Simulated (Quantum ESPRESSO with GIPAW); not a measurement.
# CH6FN: NMR parameters from first principles, part 2 of 2

Wanted: NMR shieldings for each site of CH6FN.

Quantum ESPRESSO with GIPAW; PBEsol.

So far. Step 3 (Magnetic response): An axis of order three or more runs through F, N and C, so two principal values coincide and the skew is ±1. In this run the largest span is that of F (site symmetry 3m), with principal values 181.4, 307.5 and 307.5 ppm. On H(2) the most shielded direction lies along its short bond to N. Step 4 (From shieldings to shifts): The 2 H sites spread over 7.16 ppm in shielding, from H(2) (least shielded) to H(1).

**4. From shieldings to shifts (continued)**

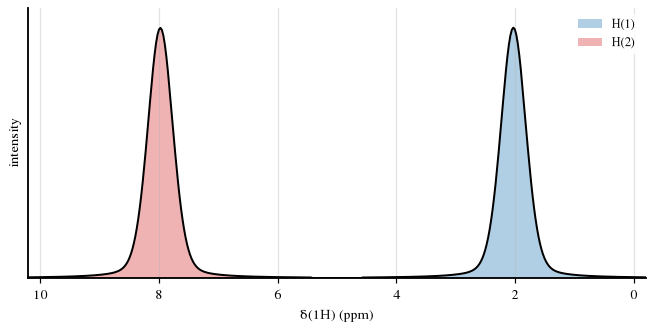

Simulated spectrum: 1H MAS at 62.5 kHz, 7.05 T (300.2 MHz), lines broadened by 0.5 ppm; rigid lattice, with dipolar and J couplings left out. Lines over 1.5 % of the strongest (ppm: area): 7.97: 1.00, 2.02: 1.00.

At this broadening the 2 isotropic lines are resolved; in a real sample the residual dipolar coupling among these abundant spins may hide that.

**5. Cost against result**

Each row names what was changed: the structure as given shows what the relaxation did; another mesh tests the sampling of the zone; another functional shows how far the paramagnetic term hangs on the exchange-correlation form; another cutoff tests the basis.

Changes of σ_iso (ppm) against the run above (PBEsol, cutoffs 55 and 340 Ry, mesh 4×4×4, 5 min). Times are CPU times of pw.x and gipaw.x together, on 4 MPI ranks of Arm Neoverse V1, shared host; on a shared host they are rough.

| run | CPU time | f-sum miss | F | N | C | H(1) | H(2) |
| --- | --- | --- | --- | --- | --- | --- | --- |
| structure as given | 5 min | 0.0029 | +1.8 | +1.9 | +0.8 | +0.12 | +0.33 |
| mesh 5×5×5 | 7 min | 0.0025 | +0.1 | +0.0 | +0.0 | -0.00 | -0.00 |
| LDA | 4.9 min | 0.0030 | -10.6 | -1.3 | -1.8 | -0.33 | -0.21 |
| cutoffs 45 and 340 Ry (coarse on purpose) | 4.7 min | 0.0044 | -0.3 | -0.2 | +0.1 | -0.07 | -0.05 |

The largest move is -10.6 ppm, on F, from LDA.

**6. A bad input**

For contrast, the same job on a spoilt input.

Contents of scf.in:

```
&control
  calculation = 'scf'
  prefix = 'x'
  outdir = './tmp/'
  pseudo_dir = './'
/
&system
  ibrav = 0
  nat = 9
  ntyp = 4
  ecutwfc = 55
  ecutrho = 340
  nbnd = 11
/
&electrons
  conv_thr = 1.0d-10
  mixing_beta = 0.7
  electron_maxstep = 100
/
ATOMIC_SPECIES
  F 18.998 F.pbesol-n-kjpaw_psl.1.0.0-gipaw.UPF
  N 14.007 N.pbesol-n-kjpaw_psl.1.0.0-gipaw.UPF
  C 12.011 C.pbesol-n-kjpaw_psl.1.0.0-gipaw.UPF
  H 1.008 H.pbesol-kjpaw_psl.1.0.0-gipaw.UPF
CELL_PARAMETERS angstrom
  2.24327493 1.29515538 4.55075377
  -2.24327493 1.29515538 4.55075377
  0.00000000 -2.59031076 4.55075377
ATOMIC_POSITIONS crystal
  F 0.99831785 0.99831785 0.99831785
  N 0.38288819 0.38288819 0.38288819
  C 0.49124737 0.49124737 0.49124737
  H 0.65209879 0.25363370 0.65209879
  H 0.65209879 0.65209879 0.25363370
  H 0.61660854 0.22728588 0.22728588
  H 0.25363370 0.65209879 0.65209879
  H 0.22728588 0.22728588 0.61660854
  H 0.22728588 0.61660854 0.22728588
K_POINTS automatic
  1 1 1 0 0 0
```

On the command line:

```bash
$ mpirun -np 4 pw.x -in scf.in > scf.out
```

This SCF reached its threshold; then the response:

Contents of nmr.in:

```
&inputgipaw
  job = 'nmr'
  prefix = 'x'
  tmp_dir = './tmp/'
  restart_mode = 'from_scratch'
  verbosity = 'low'
  q_gipaw = 0.01
  spline_ps = .true.
  conv_threshold = 1.0d-11
  use_nmr_macroscopic_shape = .false.
  pawproj(1) = .true.
  pawproj(2) = .true.
  pawproj(3) = .true.
  pawproj(4) = .true.
/
```

On the command line:

```bash
$ mpirun -np 4 gipaw.x -in nmr.in > nmr.out
```

Log:

```text
[banner, memory and clock lines left out]
[a note of our patched build left out]

     Parallelizing q-star over 1 images

     IMPORTANT: XC functional enforced from input :
     Exchange-correlation= PBESOL
                           (   1   4  10   8   0   0   0)
     Any further DFT definition will be discarded
     Please, verify this is what you really want

     In N.pbesol-n-kjpaw_psl.1.0.0-gipaw.UPF the largest augmentation function (projectors 1 and 4, L = 1) is 9.4 times
     as large as its charge; the limit is 4.5
     Functions over the limit replaced by smooth ones with the moment of the charge, as in the saved run: 2

     Check: negative core charge=   -0.000006
[...]
projs nearly linearly dependent: l=0  n1,n2= 1, 2  s=  0.99970544
[...]
alpha_pv=     37.6278 eV

     spline_ps is .false., expect some extrapolation errors

     q-space interpolation up to    66.00 Rydberg

     GIPAW job: nmr
     NMR macroscopic correction: no
[...]
Computing the magnetic susceptibility     isolve=0    ethr=  0.1000E-10
[...]
F       1    anisotropy:   -805.43    eta:    0.0000
[...]
Atom  2  N   pos: (  0.000000 -0.000000  0.998275)  Total sigma:         123.54
[...]
N       2    anisotropy:   -338.46    eta:    0.0000
[...]
Atom  3  C   pos: (  0.000000  0.000000  1.280792)  Total sigma:          90.51
[...]
C       3    anisotropy:    -47.78    eta:    0.0000
[...]
Atom  4  H   pos: (  0.170705 -0.098557  1.353871)  Total sigma:          23.59
[...]
H       4    anisotropy:      6.43    eta:    0.9833
[...]
Atom  5  H   pos: ( -0.000000  0.197113  1.353871)  Total sigma:          23.59
[...]
Atom  6  H   pos: (  0.166788  0.096295  0.930935)  Total sigma:          15.72
[...]
H       6    anisotropy:     25.89    eta:    0.2765
[...]
Atom  7  H   pos: ( -0.170705 -0.098557  1.353871)  Total sigma:          23.59
[...]
Atom  8  H   pos: (  0.000000 -0.192591  0.930935)  Total sigma:          15.72
[...]
Atom  9  H   pos: ( -0.166788  0.096295  0.930935)  Total sigma:          15.72
[...]
```

The job ended after 6.1 s (4 MPI ranks of Arm Neoverse V1, shared host; peak memory 0.36 GiB).

The run ends without an error, but the fault (Gamma alone for a small cell) moves σ_iso of F by -422.8 ppm (both without the shape term); the f-sum rule is missed by 1.2 electrons. Its numbers are not to be used. The induced current is an integral over the zone, which one k-point of a small cell samples far too coarsely.

**7. Results**

```yaml
13c_shift: 18.3 ppm
1h_shift: 7.97, 2.02 ppm
19f_shielding_without_shape_term: 265.5 ppm
15n_shielding_without_shape_term: 205.8 ppm
```

What this shows: 13C has one site (CNH3), with isotropic shift 18.3 ppm. 1H has 2 sites, in the ratio 1:1: H(2) (bound to N, H bond to F at 1.62 Å) at a shift of 7.97 and H(1) (bound to C) at a shift of 2.02 ppm. Going to mesh 5×5×5 changes no isotropic shielding by more than 0.071 ppm, so the main run is converged in that respect. A higher cutoff was not carried through on these files. The largest change with the functional is 10.6 ppm in absolute shielding; part of that drops out once each functional has its own reference line. Hydrogen's values are less sure: spans of ¹H carry errors of some ppm on PAW files, the bulk susceptibility matters on its narrow scale, and it is treated as a fixed classical nucleus at 0 K. Groups such as CNH3 and NCH3 often reorient fast at room temperature, which averages anisotropies and couplings that this rigid-lattice calculation keeps whole. This build of gipaw.x prints that it is not audited and that its numbers are no references by themselves. It also reports spline_ps as false although the input sets it; why was not traced. The sphere term behind these shifts is unreliable in hexagonal and trigonal cells, by up to a few ppm.

[Banner, clock, file and message-heading lines were taken out of the pw.x and gipaw.x logs.]

[Logs are printed without paths, hosts, clocks, repeated set-up lines and the standing remarks that a program may print on its own settings, such as how far it seeks lower states.]

[Hosts, paths, dates, database ids (printed as entryN), source tags and the programs' standing remarks are cut or masked in the printed files.]

[Where no reference line passes its bar on scatter, no shift is given, so a measured shift of this compound may stand uncompared.]

[This study's Quantum ESPRESSO runs used a patched development version (8.0dev).]
